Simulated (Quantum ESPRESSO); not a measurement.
# CrCuO2: non-collinear starts, part 2 of 2

Wanted: energies and final angles of several spin textures of CrCuO2

Quantum ESPRESSO 7.5; LDA; plane waves with GBRV 1.5 LDA potentials, no spin-orbit coupling.

So far, absolute magnetization (μB): 3.05 in steps 2, 3 and 4.

## 5. Start 4: two sublattices 30 degrees apart

Contents of pw.in:

```
&CONTROL
  calculation = 'scf'
  prefix = 'pwscf'
  outdir = './tmp'
  pseudo_dir = './pseudo'
  disk_io = 'nowf'
/
&SYSTEM
  ibrav = 0
  celldm(1) = 8
  nat = 4
  ntyp = 3
  ecutwfc = 34
  ecutrho = 238
  nbnd = 62
  occupations = 'smearing'
  smearing = 'fd'
  degauss = 0.00734986
  noncolin = .true.
  starting_magnetization(1) = 0.2143
  angle1(1) = 90
  angle2(1) = 0
  starting_magnetization(2) = 0.0526
  angle1(2) = 90
  angle2(2) = 30.001
  starting_magnetization(3) = 0
/
&ELECTRONS
  conv_thr = 8d-09
  electron_maxstep = 150
  mixing_beta = 0.3
/
ATOMIC_SPECIES
Cr     51.9961 cr_lda_v1.5.uspp.F.UPF
Cu     63.5460 cu_lda_v1.2.uspp.F.UPF
O      15.9990 o_lda_v1.2.uspp.F.UPF
CELL_PARAMETERS alat
   0.3511819786851    0.2027550099274    1.3464298637959
  -0.3511819786851    0.2027550099274    1.3464298637959
   0.0000000000000   -0.4055100198548    1.3464298637959
ATOMIC_POSITIONS crystal
Cr      0.5000000000    0.5000000000    0.5000000000
Cu      0.0000000000    0.0000000000    0.0000000000
O       0.1079200000    0.1079200000    0.1079200000
O       0.8920800000    0.8920800000    0.8920800000
K_POINTS automatic
5 5 5 0 0 0
```

Command:

```bash
$ OMP_NUM_THREADS=1 mpirun -n 4 pw.x -nk 4 -in pw.in > pw.out
```

Output:

```text
     [... lines left out ...]
Program PWSCF v.7.5 starts
     [... lines left out ...]
     number of atoms/cell      =            4
     [... lines left out ...]
     number of electrons       =        45.00
     number of Kohn-Sham states=           62
     kinetic-energy cutoff     =      34.0000  Ry
     charge density cutoff     =     238.0000  Ry
     scf convergence threshold =      8.0E-09
     [... lines left out ...]
     Noncollinear calculation without spin-orbit
     [... lines left out ...]
      2 Sym. Ops., with inversion, found
     [... lines left out ...]
     number of k points=    63  Fermi-Dirac smearing, width (Ry)=  0.0073
     [... lines left out ...]
     iteration # 14     ecut=    34.00 Ry     beta= 0.30
     [... lines left out ...]
     atom number    1 relative position :    0.0000   0.0000   2.0196
     [... lines left out ...]
     magnetization :          2.392187    0.001682   -0.000004
     [... lines left out ...]
     atom number    2 relative position :    0.0000   0.0000   0.0000
     [... lines left out ...]
     magnetization :          0.012531    0.000026    0.000000
     [... lines left out ...]
     atom number    3 relative position :    0.0000  -0.0000   0.4359
     [... lines left out ...]
     magnetization :          0.004038    0.000009   -0.000000
     [... lines left out ...]
     atom number    4 relative position :    0.0000   0.0000   3.6034
     [... lines left out ...]
     magnetization :          0.004038    0.000009   -0.000000
     [... lines left out ...]
     the Fermi energy is    11.8827 ev
!    total energy              =    -643.70306317 Ry
     estimated scf accuracy    <          6.2E-09 Ry
     smearing contrib. (-TS)   =      -0.00023428 Ry
     [... lines left out ...]
     total magnetization       =     3.00     0.00    -0.00 Bohr mag/cell
     absolute magnetization    =     3.05 Bohr mag/cell
     convergence has been achieved in  14 iterations
```

It took 3 min on 4 MPI ranks of Arm Neoverse V1, shared host; peak memory 0.59 GiB.

Spin moment in the atom's sphere by atom:

| atom | x (μB) | y (μB) | z (μB) | size |
| --- | --- | --- | --- | --- |
| Cr1 | 2.39 | 0.00 | 0.00 | 2.39 |
| Cu2 | 0.01 | 0.00 | 0.00 | 0.01 |
| O3 | 0.00 | 0.00 | 0.00 | 0.00 |
| O4 | 0.00 | 0.00 | 0.00 | 0.00 |

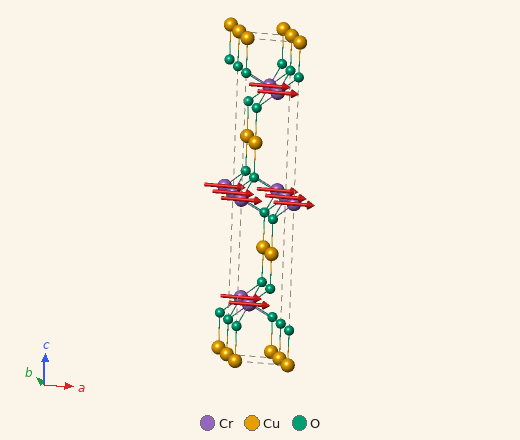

Spin moment in the atom's sphere as arrows, the longest 2.39 μB. 1×2×1 conventional cells are drawn. Some periodic images of atoms are drawn too.

This step gave:

* smearing term TS: 0.003188 eV
* magnetization: 2.995, 0.002, 0 μB
* absolute magnetization: 3.053 μB
* final state: ferromagnetic

## 6. An input with a fault

One input was spoiled on purpose, to see how the program answers.

Contents of pw.in:

```
&CONTROL
  calculation = 'scf'
  prefix = 'pwscf'
  outdir = './tmp'
  pseudo_dir = './pseudo'
  disk_io = 'nowf'
/
&SYSTEM
  ibrav = 0
  nat = 4
  ntyp = 3
  ecutwfc = 34
  ecutrho = 238
  nbnd = 33
  occupations = 'smearing'
  smearing = 'fd'
  nspin = 2
  starting_magnetization(1) = 0.2143
  starting_magnetization(2) = 0.0526
  starting_magnetization(3) = 0
/
&ELECTRONS
  conv_thr = 8d-09
  electron_maxstep = 75
  mixing_beta = 0.3
/
ATOMIC_SPECIES
Cr     51.9961 cr_lda_v1.5.uspp.F.UPF
Cu     63.5460 cu_lda_v1.2.uspp.F.UPF
O      15.9990 o_lda_v1.2.uspp.F.UPF
CELL_PARAMETERS angstrom
   1.4867000000    0.8583466452    5.7000000000
  -1.4867000000    0.8583466452    5.7000000000
   0.0000000000   -1.7166932904    5.7000000000
ATOMIC_POSITIONS crystal
Cr      0.5000000000    0.5000000000    0.5000000000
Cu      0.0000000000    0.0000000000    0.0000000000
O       0.1079200000    0.1079200000    0.1079200000
O       0.8920800000    0.8920800000    0.8920800000
K_POINTS automatic
5 5 5 0 0 0
```

Output:

```text
     [... lines left out ...]
Program PWSCF v.7.5 starts
     Error in routine  set_occupations (1):
      smearing requires a value for gaussian broadening (degauss)
 %%%%%%%%%%%%%%%%%%%%%%%%%%%%%%%%%%%%%%%%%%%%%%%%%%%%%%%%%%%%%%%%%%%%%%%%%%%%%%
     stopping ...
```

Wall time 0.52 s (4 MPI ranks); peak memory 0.08 GiB.

The program refused the input before any cycle.

The program's message: “set_occupations (1): smearing requires a value for gaussian broadening (degauss)”

The fault put into the input: smearing without a width.

## 7. Ranking

Textures, by row:

| start | final state | energy over the lowest (meV a seeded atom) | smallest moment (μB) | largest moment (μB) | net moment (μB a cell) | angles to the first moment (degrees) |
| --- | --- | --- | --- | --- | --- | --- |
| collinear parallel | ferromagnetic | 0 | 0.01253 | 2.392 | 2.995 | 0 |
| random 1 | ferromagnetic | 0 | 0.01252 | 2.392 | 2.995 | 0 |
| collinear alternating | ferromagnetic | 0 | 0.01252 | 2.392 | 2.995 | 0 |
| two sublattices 30 degrees apart | ferromagnetic | 0 | 0.01253 | 2.392 | 2.995 | 0 |

## 8. Outcome

| Property | Result |
| --- | --- |
| lowest start | collinear parallel, random 1, collinear alternating and two sublattices 30 degrees apart |
| its final state | ferromagnetic |
| its moments | 0.0125 to 2.39 μB |
| its net moment | 3.00 μB a cell |

No finished start ends non-collinear. The mesh is coarse, so differences of some ten meV can be noise where moments are itinerant. Without spin–orbit coupling only the angles between moments matter. The cell holds only so many moments, so longer spirals cannot form in it. Energies are free energies at an electronic temperature of 1160 K, which lowers moments and differences where the moments are itinerant. No Hubbard term acts here. In such compounds local and semilocal functionals without one often delocalise the d electrons, and can shrink or lose moments and miss the size, sign and order of the couplings. The cutoff lies under the 40 Ry that these files are usually run at.

[Logs and program files are shortened in this print: banners, set-up blocks, solver, clock and traceback lines can be left out without a mark of their own.]

[Logs are printed without paths, hosts, clocks, repeated set-up lines and the standing remarks that a program may print on its own settings, such as how far it seeks lower states.]

[Hosts, paths, dates, database ids (printed as entryN), source tags and the programs' standing remarks are cut or masked in the printed files.]

[Where a cell is said to come from a database of computed structures, the database is the Materials Project.]
